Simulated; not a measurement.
# Charge state 0 of V_Se in ZnSe (F-43m)

Wanted: the geometry of V_Se at charge 0 in ZnSe (F-43m), and the states that it brings. We take a cell of 54 host atoms with 1 Se taken out.

Program: an electronic-structure code. Level of theory: plane-wave PAW DFT, r2SCAN and PBEsol; relaxation and single points of a defect supercell. Results are calculated unless marked as measured.

## Step 1: The starting structure

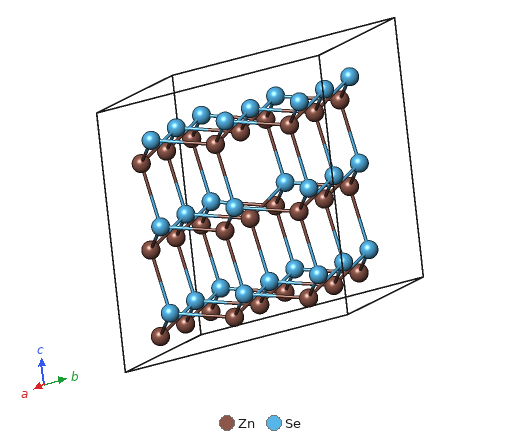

Start, viewed slightly off an axis; zinc brown, selenium blue.

The cell holds 53 atoms: 27 Zn and 26 Se. Cell: a = 12.017 Å, b = 12.017 Å, c = 12.017 Å, α = 60.0°, β = 60.0°, γ = 60.0°. It derives from ZnSe (space group F-43m). Nearest the centre at fractional (0.417, 0.417, 0.417): Zn44 at 2.45 Å, Zn28 at 2.45 Å, Zn32 at 2.45 Å, Zn27 at 2.45 Å, Se33 at 4.01 Å, Se45 at 4.01 Å, Se29 at 4.01 Å, Se16 at 4.01 Å.

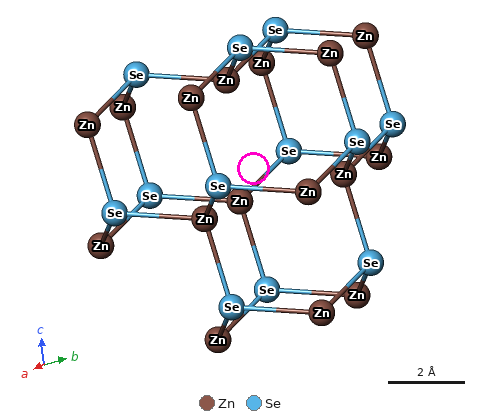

The atoms within 5 Å of the centre. A ring marks the centre wherever it is empty.

The host's dielectric constants go in as inputs: 7.48 for the electrons alone, 10.54 with the ions, computed on the host (DFPT, PBEsol, on the r2SCAN cell), and a cell off the functional's own equilibrium shifts the ionic part.

The cell's shortest repeat is 12.0 Å.

## Step 2: Relaxation, r2SCAN

Each atom starts 0.05 Å or so off its site in a random direction: a symmetric start keeps its symmetry, and would miss off-centre moves and Jahn–Teller distortions. Forces are taken at one point at (¼, ¼, ¼).

File q0.relax/input.yaml:

```yaml
crystal:
  lattice:
    - [0.0, 8.4973275, 8.4973275]
    - [8.4973275, 0.0, 8.4973275]
    - [8.4973275, 8.4973275, 0.0]
  atoms:
    - { symbol: Zn, position: [0.0, 0.0, 0.0] }
    - { symbol: Se, position: [0.08333333, 0.08333333, 0.08333333] }
    - { symbol: Zn, position: [0.0, 0.0, 0.33333333] }
    - { symbol: Se, position: [0.08333333, 0.08333333, 0.41666667] }
    - { symbol: Zn, position: [0.0, 0.0, 0.66666667] }
    - { symbol: Se, position: [0.08333333, 0.08333333, 0.75] }
    - { symbol: Zn, position: [0.0, 0.33333333, 0.0] }
    - { symbol: Se, position: [0.08333333, 0.41666667, 0.08333333] }
    - { symbol: Zn, position: [0.0, 0.33333333, 0.33333333] }
    - { symbol: Se, position: [0.08333333, 0.41666667, 0.41666667] }
    - { symbol: Zn, position: [0.0, 0.33333333, 0.66666667] }
    - { symbol: Se, position: [0.08333333, 0.41666667, 0.75] }
    - { symbol: Zn, position: [0.0, 0.66666667, 0.0] }
    - { symbol: Se, position: [0.08333333, 0.75, 0.08333333] }
    - { symbol: Zn, position: [0.0, 0.66666667, 0.33333333] }
    - { symbol: Se, position: [0.08333333, 0.75, 0.41666667] }
    - { symbol: Zn, position: [0.0, 0.66666667, 0.66666667] }
    - { symbol: Se, position: [0.08333333, 0.75, 0.75] }
    - { symbol: Zn, position: [0.33333333, 0.0, 0.0] }
    - { symbol: Se, position: [0.41666667, 0.08333333, 0.08333333] }
    - { symbol: Zn, position: [0.33333333, 0.0, 0.33333333] }
    - { symbol: Se, position: [0.41666667, 0.08333333, 0.41666667] }
    - { symbol: Zn, position: [0.33333333, 0.0, 0.66666667] }
    - { symbol: Se, position: [0.41666667, 0.08333333, 0.75] }
    - { symbol: Zn, position: [0.33333333, 0.33333333, 0.0] }
    - { symbol: Se, position: [0.41666667, 0.41666667, 0.08333333] }
    - { symbol: Zn, position: [0.33333333, 0.33333333, 0.33333333] }
    - { symbol: Zn, position: [0.33333333, 0.33333333, 0.66666667] }
    - { symbol: Se, position: [0.41666667, 0.41666667, 0.75] }
    - { symbol: Zn, position: [0.33333333, 0.66666667, 0.0] }
    - { symbol: Se, position: [0.41666667, 0.75, 0.08333333] }
    - { symbol: Zn, position: [0.33333333, 0.66666667, 0.33333333] }
    - { symbol: Se, position: [0.41666667, 0.75, 0.41666667] }
    - { symbol: Zn, position: [0.33333333, 0.66666667, 0.66666667] }
    - { symbol: Se, position: [0.41666667, 0.75, 0.75] }
    - { symbol: Zn, position: [0.66666667, 0.0, 0.0] }
    - { symbol: Se, position: [0.75, 0.08333333, 0.08333333] }
    - { symbol: Zn, position: [0.66666667, 0.0, 0.33333333] }
    - { symbol: Se, position: [0.75, 0.08333333, 0.41666667] }
    - { symbol: Zn, position: [0.66666667, 0.0, 0.66666667] }
    - { symbol: Se, position: [0.75, 0.08333333, 0.75] }
    - { symbol: Zn, position: [0.66666667, 0.33333333, 0.0] }
    - { symbol: Se, position: [0.75, 0.41666667, 0.08333333] }
    - { symbol: Zn, position: [0.66666667, 0.33333333, 0.33333333] }
    - { symbol: Se, position: [0.75, 0.41666667, 0.41666667] }
    - { symbol: Zn, position: [0.66666667, 0.33333333, 0.66666667] }
    - { symbol: Se, position: [0.75, 0.41666667, 0.75] }
    - { symbol: Zn, position: [0.66666667, 0.66666667, 0.0] }
    - { symbol: Se, position: [0.75, 0.75, 0.08333333] }
    - { symbol: Zn, position: [0.66666667, 0.66666667, 0.33333333] }
    - { symbol: Se, position: [0.75, 0.75, 0.41666667] }
    - { symbol: Zn, position: [0.66666667, 0.66666667, 0.66666667] }
    - { symbol: Se, position: [0.75, 0.75, 0.75] }
  host:
    repeats: [3, 3, 3]
    atoms:
      - { symbol: Zn, position: [0.0, 0.0, 0.0] }
      - { symbol: Se, position: [0.25, 0.25, 0.25] }
basis:
  ecutwfc: 500
  xc_grid: 2
hamiltonian:
  xc: r2scan
  pseudopotentials: { kind: paw, paw: { folder: soft_1 } }
kpoints:
  mp_grid: { grid: [1, 1, 1], shift: [0.25, 0.25, 0.25] }
scf:
  occupations: { method: fixed }
  max_iter: 100
output:
  forces: true
  charged_corrections:
    epsilon: 7.48
    static_epsilon: 10.54
    defect_position: [0.416667, 0.416667, 0.416667]
relax:
  f_tol: 0.02
  max_steps: 80
  random_displacement: { amplitude: 0.05, seed: 5557 }
checkpoint:
  write: "../q0.relax.run"
  compress: false
  write_wavefunctions: true
  write_every: 100000
```

The run is started by

```console
> dft run input.yaml --threads 6 --pin off --max-ram 37683MiB --backend cuda --events-out ev --progress --plain --runs-dir out
```

Numbers of over 12 decimals in the logs are rounded to 6 here.

Log:

```text
[... repeated set-up lines and file paths are left out, and long positions are rounded to six places ...]
Engine: dft, x86_64-unknown-linux-gnu
Pseudopotentials: kind: paw
Pseudopotential: Zn, paw, valence charge 12, recommended cutoff 500 eV (meta_gga), soft_1/Zn.paw
Pseudopotential: Se, paw, valence charge 16, recommended cutoff 500 eV (meta_gga), soft_1/Se.paw
Functional definition: r2SCAN
  parameter k0 = 0.174
  parameter k1 = 0.065
  parameter a1 = 4.9479
  exchange = r2scan_x(k0 = k0, k1 = k1, a1 = a1)
  correlation = r2scan_c
device memory: the entry about to start is reckoned to put 6.6 GiB on a device that reports 78.6 GiB free
GPU FFT provider: cuFFT
GPU libraries: cuBLAS 13.8.2, cuFFT 12.4.0, cuSOLVER 12.3.4
Crystal: 53 atoms, lattice volume = 1227.092 Å³
Basis set: ecut = 500 eV, 30923 PW (Γ), exchange–correlation on 180×180×180 points (8 copies of the dense FFT grid, shifted against one another)
Bands: 444, of which v1, the nominal top of the filled ones, is band 370 counted from 1 (369 counted from 0)
Symmetry: 1 space group operations
k-points: 1
Non-local potential: Zn, projectors of the file, l = 0: 2, l = 1: 2, l = 2: 3, l = 3: 1
Non-local potential: Se, projectors of the file, l = 0: 2, l = 1: 2, l = 2: 3, l = 3: 1
PAW form: soft (Blöchl's): semilocal exchange-correlation on the pseudo side does not see the compensation charge
PAW frozen core: Zn, regenerated for the run's functional (the file was generated under x = pbe(κ = 0.804, μ = 0.219515), c = pbe(β = 0.066725))
PAW frozen core: Se, regenerated for the run's functional (the file was generated under x = pbe(κ = 0.804, μ = 0.219515), c = pbe(β = 0.066725))
PAW one-centre angular grid: Zn, 590 points (default); XC on 160 Gauss nodes
PAW one-centre angular grid: Se, 590 points (default); XC on 160 Gauss nodes
Initial density: superposition of atomic densities (chi_scale 0.1, normalization cell, long waves kept (reshape's long-wave potential 0.20 eV rms))
Initial wavefunctions: pseudopotential atomic-orbital guess
GPU buffer pool allocated for 729000 grid points (all kernels)
GPU transforms: local potential and band sums: pruned to the plane-wave sphere, on 90×90×90
Functional: x = r2scan, c = r2scan; τ floored in thin density (d = 2e-4 eV/Å³)
SCF iter   1: F=—  HF=-232271.987027 eV  |F-HF|=—  |Δ(HF+E_count)|=         —  Δρ=7.17e-2  dr2=3.59e1  dr2_τ=1.64e-1  ethr=3.10e-3  ⟨swp⟩=4.0  Hψ=1485  notcnv=0  defer=71
preconditioner: auto → Resta (q_TF=auto, 2.508 Å⁻¹)  ε∞=4.4  [insulator: Δε(μ)=1.897 eV  Ē_g=12.676 eV  n_scr=330 (ndim 8)  ℏωp=23.2 eV  f_vac=0.067  ε∞_Penn≈4.4]
SCF iter   2: F=—  HF=-232264.121143 eV  |F-HF|=—  |Δ(HF+E_count)|=    7.87e0  Δρ=1.91e-2  dr2=3.20e0  dr2_τ=6.48e-2  ethr=3.10e-3  ⟨swp⟩=2.0  Hψ=713  notcnv=0  defer=71
SCF iter   3: F=—  HF=-232263.327331 eV  |F-HF|=—  |Δ(HF+E_count)|=   7.94e-1  Δρ=1.37e-2  dr2=1.59e0  dr2_τ=1.03e-2  ethr=4.33e-4  ⟨swp⟩=2.0  Hψ=594  notcnv=0  defer=71
SCF iter   4: F=—  HF=-232263.333082 eV  |F-HF|=—  |Δ(HF+E_count)|=   5.75e-3  Δρ=4.66e-3  dr2=1.89e-1  dr2_τ=1.48e-3  ethr=2.15e-4  ⟨swp⟩=3.0  Hψ=714  notcnv=0  defer=72
SCF iter   5: F=—  HF=-232263.392328 eV  |F-HF|=—  |Δ(HF+E_count)|=   5.92e-2  Δρ=1.33e-3  dr2=1.73e-2  dr2_τ=2.25e-4  ethr=2.55e-5  ⟨swp⟩=3.0  Hψ=593  notcnv=0  defer=72
SCF iter   6: F=—  HF=-232263.392305 eV  |F-HF|=—  |Δ(HF+E_count)|=   2.38e-5  Δρ=8.44e-4  dr2=4.81e-3  dr2_τ=4.56e-5  ethr=2.34e-6  ⟨swp⟩=3.0  Hψ=748  notcnv=0  defer=72
SCF iter   7: F=—  HF=-232263.391094 eV  |F-HF|=—  |Δ(HF+E_count)|=   1.21e-3  Δρ=2.71e-4  dr2=8.61e-4  dr2_τ=1.04e-5  ethr=6.50e-7  ⟨swp⟩=2.0  Hψ=710  notcnv=0  defer=72
SCF iter   8: F=—  HF=-232263.391426 eV  |F-HF|=—  |Δ(HF+E_count)|=   3.32e-4  Δρ=1.07e-4  dr2=8.77e-5  dr2_τ=1.18e-6  ethr=1.16e-7  ⟨swp⟩=2.0  Hψ=747  notcnv=0  defer=72
SCF iter   9: F=—  HF=-232263.391420 eV  |F-HF|=—  |Δ(HF+E_count)|=   6.27e-6  Δρ=4.83e-5  dr2=1.51e-5  dr2_τ=1.67e-7  ethr=1.18e-8  ⟨swp⟩=2.0  Hψ=745  notcnv=0  defer=72
SCF iter  10: F=-232263.391427 eV  HF=-232263.391427 eV  |F-HF|=6.78e-8  |Δ(HF+E_count)|=   6.58e-6  Δρ=1.30e-5  dr2=1.38e-6  dr2_τ=2.28e-8  ethr=1.35e-9  ⟨swp⟩=4.0  Hψ=1558  notcnv=0
SCF 1 converged in 10 iterations: F = -232263.391427 eV  dr2 = 1.38e-6
  greatest PAW one-centre occupation: 1.000 electrons in one spin orbital (limit 2), on the Se atom at site 23 (counted from 0), in its partial waves of l = 2
relax step   1: F+E_penalty+E_count = -232263.39142661 eV  Δ(F+E_penalty+E_count) = +0.000e0 eV  max|allowed force component| = 8.215e-1 eV/Å  Δτ_max = 0.0000 Å  (10 SCF iters, dr2 threshold 1.00e-5 eV, accepted)
[... the SCF cycles and remarks between the steps are left out from here to the last step ...]
relax step   2: F+E_penalty+E_count = -232263.99135290 eV  Δ(F+E_penalty+E_count) = -5.999e-1 eV  max|allowed force component| = 2.578e-1 eV/Å  Δτ_max = 0.1949 Å  (7 SCF iters, dr2 threshold 4.22e-5 eV, accepted)
relax step   3: F+E_penalty+E_count = -232264.09672032 eV  Δ(F+E_penalty+E_count) = -1.054e-1 eV  max|allowed force component| = 8.343e-2 eV/Å  Δτ_max = 0.1129 Å  (7 SCF iters, dr2 threshold 4.15e-6 eV, accepted)
relax step   4: F+E_penalty+E_count = -232264.11540332 eV  Δ(F+E_penalty+E_count) = -1.868e-2 eV  max|allowed force component| = 9.599e-2 eV/Å  Δτ_max = 0.0470 Å  (7 SCF iters, dr2 threshold 6.86e-7 eV, accepted)
relax step   5: F+E_penalty+E_count = -232264.14306498 eV  Δ(F+E_penalty+E_count) = -2.766e-2 eV  max|allowed force component| = 2.072e-1 eV/Å  Δτ_max = 0.1607 Å  (8 SCF iters, dr2 threshold 9.65e-7 eV, accepted)
relax step   6: F+E_penalty+E_count = -232264.17423617 eV  Δ(F+E_penalty+E_count) = -3.117e-2 eV  max|allowed force component| = 1.765e-1 eV/Å  Δτ_max = 0.1926 Å  (6 SCF iters, dr2 threshold 4.29e-5 eV, accepted)
relax step   7: F+E_penalty+E_count = -232264.19232787 eV  Δ(F+E_penalty+E_count) = -1.809e-2 eV  max|allowed force component| = 3.794e-2 eV/Å  Δτ_max = 0.1901 Å  (7 SCF iters, dr2 threshold 2.26e-5 eV, accepted)
relax step   8: F+E_penalty+E_count = -232264.17478068 eV  Δ(F+E_penalty+E_count) = +1.755e-2 eV  max|allowed force component| = 1.280e-1 eV/Å  Δτ_max = 0.2000 Å  (10 SCF iters, rejected (line search))
relax step   9: F+E_penalty+E_count = -232264.19732889 eV  Δ(F+E_penalty+E_count) = -5.001e-3 eV  max|allowed force component| = 2.688e-2 eV/Å  Δτ_max = 0.1000 Å  (10 SCF iters, accepted)
SCF iter   1: F=—  HF=-232264.187121 eV  |F-HF|=—  |Δ(HF+E_count)|=         —  Δρ=6.90e-4  dr2=3.96e-3  dr2_τ=8.02e-3  ethr=5.84e-6  ⟨swp⟩=6.0  Hψ=958  notcnv=0  defer=72
SCF iter   2: F=—  HF=-232264.195922 eV  |F-HF|=—  |Δ(HF+E_count)|=   8.80e-3  Δρ=3.43e-4  dr2=5.36e-4  dr2_τ=1.60e-5  ethr=5.36e-7  ⟨swp⟩=3.0  Hψ=737  notcnv=0  defer=72
SCF iter   3: F=—  HF=-232264.196043 eV  |F-HF|=—  |Δ(HF+E_count)|=   1.20e-4  Δρ=1.17e-4  dr2=6.89e-5  dr2_τ=1.74e-6  ethr=7.25e-8  ⟨swp⟩=2.0  Hψ=657  notcnv=0  defer=72
SCF iter   4: F=—  HF=-232264.197951 eV  |F-HF|=—  |Δ(HF+E_count)|=   1.91e-3  Δρ=4.02e-5  dr2=1.47e-5  dr2_τ=1.44e-7  ethr=9.32e-9  ⟨swp⟩=2.0  Hψ=745  notcnv=0  defer=69
SCF iter   5: F=—  HF=-232264.197948 eV  |F-HF|=—  |Δ(HF+E_count)|=   2.45e-6  Δρ=1.75e-5  dr2=4.37e-6  dr2_τ=4.69e-8  ethr=1.99e-9  ⟨swp⟩=2.0  Hψ=730  notcnv=0  defer=69
SCF iter   6: F=—  HF=-232264.197948 eV  |F-HF|=—  |Δ(HF+E_count)|=   1.01e-7  Δρ=6.04e-6  dr2=8.68e-7  dr2_τ=5.57e-9  ethr=5.90e-10  ⟨swp⟩=2.0  Hψ=595  notcnv=0  defer=69
SCF iter   7: F=—  HF=-232264.197948 eV  |F-HF|=—  |Δ(HF+E_count)|=   8.94e-8  Δρ=3.10e-6  dr2=2.11e-7  dr2_τ=1.46e-9  ethr=1.17e-10  ⟨swp⟩=2.0  Hψ=728  notcnv=0  defer=69
SCF iter   8: F=-232264.197948 eV  HF=-232264.197948 eV  |F-HF|=1.72e-9  |Δ(HF+E_count)|=   1.27e-8  Δρ=5.31e-7  dr2=4.48e-9  dr2_τ=5.56e-11  ethr=1.35e-11  ⟨swp⟩=4.0  Hψ=1537  notcnv=0
SCF 10 converged in 8 iterations: F = -232264.197948 eV  dr2 = 4.48e-9
relax step  10: F+E_penalty+E_count = -232264.19794814 eV  Δ(F+E_penalty+E_count) = -6.192e-4 eV  max|allowed force component| = 1.031e-2 eV/Å  Δτ_max = 0.0150 Å  (8 SCF iters, accepted)
NSCF: frozen V_eff on 1 k-points
the band table was solved once a step of the walk had ended and its energy, with any forces and stress, was formed, with the checks that follow a solve (1952 applications of the Hamiltonian). They found nothing against the state; [...]
iter 1 solved again at ethr=1.00e-12 eV; its pass at ethr=3.10e-3 eV (dr2=5.04e-9 eV) is discarded
SCF iter   1: F=—  HF=-232264.197948 eV  |F-HF|=—  |Δ(HF+E_count)|=         —  Δρ=5.32e-7  dr2=4.48e-9  dr2_τ=5.57e-11  ethr=1.00e-12  ⟨swp⟩=2.0  Hψ=1595  notcnv=0
SCF iter   2: F=-232264.197948 eV  HF=-232264.197948 eV  |F-HF|=1.11e-9  |Δ(HF+E_count)|=   2.04e-9  Δρ=3.44e-7  dr2=2.12e-9  dr2_τ=1.29e-11  ethr=1.00e-12  ⟨swp⟩=3.0  Hψ=1184  notcnv=0
SCF 11 converged in 2 iterations: F = -232264.197948 eV  dr2 = 2.12e-9
NSCF: frozen V_eff on 1 k-points
the band table was solved once a step of the walk had ended and its energy, with any forces and stress, was formed, with the checks that follow a solve (1574 applications of the Hamiltonian). They found nothing against the state; [...]
SCF converged after 2 iterations
Free energy (F): -232264.197948 eV
Harris-Foulkes:  -232264.197948 eV  (|F-HF|=1.11e-9)
Internal energy: -232264.197948 eV  (E = F + TS)
E sigma→0 (E₀):  -232264.197948 eV
Fermi energy:    5.923098 eV
--- Per-component energies (eV) ---
  E_band       = -10690.212521
  E_kinetic    = 6824.066074
  E_local      = -129353.341081  (includes V_loc(G=0)·N_el)
  E_nonlocal   = 13117.654679
  E_hartree    = 59709.403759
  E_xc         = -3978.253725
  E_vxc        = -3896.498261  (∫ρ·V_xc dr)
  E_paw        = -107433.411023  (= ΣΔE_a)
  E_vpaw       = -16995.183366  (= ΣTr[D̂ρ^β])
  E_aug_tail   = 0.001866  (compensation charges beyond the density's cutoff)
  E_vtau       = 194.279041  (kinetic-family band-sum trace: ∫τ·v_τ [+ j·A + Jᵃ·Aᵃ] dr)
  E_ewald      = -71099.504082
  E_core_change = -50.814415  (= ΣΔE_core)
  E_smearing   = -0.000000  (= −TS)
  E_closure    = -0.000000  (closes the sum)
  Σ components = -232264.197948   (vs F -232264.197948, Δ=0.00e0)
--- Forces (eV/Å), atoms counted from 1 ---
  atom   1  Zn     0.00028875    -0.00208903    -0.00212647
  atom   2  Se     0.00053058     0.00091914     0.00240016
  [... 9 atoms left out ...]
  atom  12  Se     0.00264808     0.00117593    -0.00108413
  [... 13 atoms left out ...]
  atom  26  Se    -0.00070197     0.00044081     0.00278197
  atom  27  Zn     0.00554478    -0.00136581    -0.00168687
  atom  28  Zn    -0.00488483     0.00156186    -0.00360027
  atom  29  Se     0.00124702     0.00128385     0.00176201
  [... 1 atom left out ...]
  atom  31  Se     0.00233261     0.00083801     0.00216956
  atom  32  Zn    -0.00646816    -0.00719450    -0.00171835
  atom  33  Se     0.00088561     0.00281107    -0.00056303
  [... 10 atoms left out ...]
  atom  44  Zn     0.01030713     0.00517712     0.00413581
  atom  45  Se    -0.00495928     0.00107562    -0.00031327
  [... 8 atoms left out ...]
  max |Σ_I F_I| component: 2.57e-4 eV/Å
--- Band table (eV) ---
  k-point 0: bands = ["-41.6790", "-41.6788", "-41.6767", "-41.6726", [... 436 left out ...] "13.8743", "14.1298", "14.1334", "14.1872"]
--- Relaxed structure (10 steps of the walk, 9 accepted, 0 SCFs on fresh bases) ---
  F+E_penalty+E_count = -232264.19794814 eV   max|allowed force component| = 1.031e-2 eV/Å
  atoms:
    - { symbol: Zn, position: [0.000595, 0.000452, -0.000479] }
    - { symbol: Se, position: [0.083623, 0.083217, 0.082301] }
    [... 9 atoms left out ...]
    - { symbol: Se, position: [0.095491, 0.416917, 0.741935] }
    [... 13 atoms left out ...]
    - { symbol: Se, position: [0.417248, 0.417556, 0.077453] }
    - { symbol: Zn, position: [0.317205, 0.317312, 0.316352] }
    - { symbol: Zn, position: [0.355917, 0.360890, 0.612688] }
    - { symbol: Se, position: [0.417907, 0.418839, 0.743681] }
    [... 1 atom left out ...]
    - { symbol: Se, position: [0.415345, 0.742219, 0.097340] }
    - { symbol: Zn, position: [0.356087, 0.613553, 0.360055] }
    - { symbol: Se, position: [0.417959, 0.744665, 0.417916] }
    [... 10 atoms left out ...]
    - { symbol: Zn, position: [0.628405, 0.352120, 0.351119] }
    - { symbol: Se, position: [0.745316, 0.418927, 0.417931] }
    [... 8 atoms left out ...]
```

The job ended after 16 s (1 × NVIDIA H100 80GB HBM3 with 6 threads of AMD EPYC 7R13 (Zen 3), shared host; peak memory 2.3 GiB; 24 s of CPU time).

Relaxation path:

| step | energy less that of the first step (eV) | largest force component (eV/Å) |
| --- | --- | --- |
| 1 | 0.0000 | 0.8215 |
| 2 | -0.5999 | 0.2578 |
| 3 | -0.7053 | 0.0834 |
| 4 | -0.7240 | 0.0960 |
| 5 | -0.7516 | 0.2072 |
| 6 | -0.7828 | 0.1765 |
| 7 | -0.8009 | 0.0379 |
| 8 | -0.7834 | 0.1280 |
| 9 | -0.8059 | 0.0269 |
| 10 | -0.8065 | 0.0103 |

Relaxation step 8 was tried and not accepted.

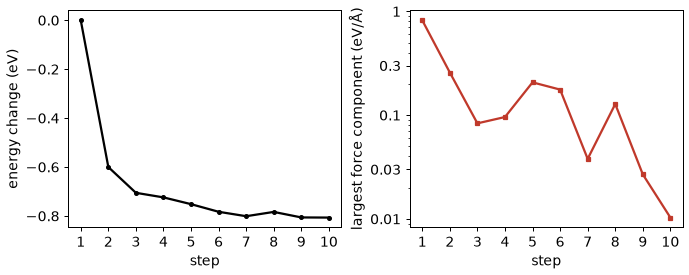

Energy and largest force along the relaxation.

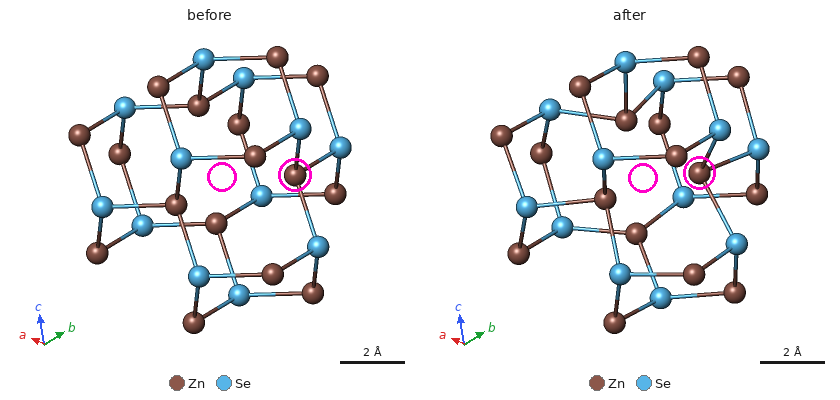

Before and after: the atoms that start within 5 Å of the centre. Zn32, which moves most, is ringed if it is among them. A ring with no atom in it marks the empty centre.

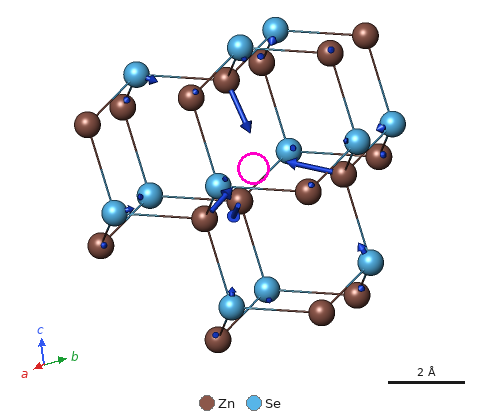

Displacements in the relaxation from the typed sites near the centre, exaggerated, the mean shift taken out; the longest in the cell stands for 0.55 Å. A ring marks the centre wherever it is empty.

The atoms that moved most (Å, from the sites as typed, ahead of the random displacement, the mean shift of all atoms taken out):

| atom | dx | dy | dz | length |
| --- | --- | --- | --- | --- |
| Zn32 | -0.223 | 0.422 | -0.264 | 0.546 |
| Zn28 | -0.223 | -0.265 | 0.420 | 0.544 |
| Zn27 | -0.279 | -0.280 | -0.279 | 0.484 |
| Zn44 | 0.312 | -0.172 | -0.172 | 0.396 |
| Se31 | 0.054 | 0.110 | -0.083 | 0.148 |
| Se24 | 0.054 | -0.083 | 0.109 | 0.147 |
| Se16 | -0.065 | 0.100 | 0.037 | 0.125 |
| Se12 | -0.065 | 0.037 | 0.099 | 0.124 |

The largest force component ends at 0.0103 eV/Å, within the tolerance of 0.02 eV/Å. The energy fell by 0.81 eV, counted from the randomly displaced start.

The atoms nearest to the centre after the run:

| atom | distance (Å) |
| --- | --- |
| Zn28 | 1.929 |
| Zn32 | 1.938 |
| Zn44 | 2.081 |
| Zn27 | 2.935 |
| Se24 | 3.864 |
| Se31 | 3.875 |
| Se12 | 3.884 |
| Se16 | 3.890 |
| Se39 | 3.905 |
| Se43 | 3.910 |

(Part 1 of 2 ends here.)

[Logs are printed without paths, hosts, clocks, repeated set-up lines and the standing remarks that a program may print on its own settings, such as how far it seeks lower states.]

[Hosts, paths, dates, database ids (printed as entryN), source tags and the programs' standing remarks are cut or masked in the printed files.]

[A defect's name tells the site on which it was built; relaxed atoms can leave that site.]

[For some hosts the program warned that the k-mesh of the response run may be too coarse for force constants and the static dielectric constant; such warnings are not shown here.]
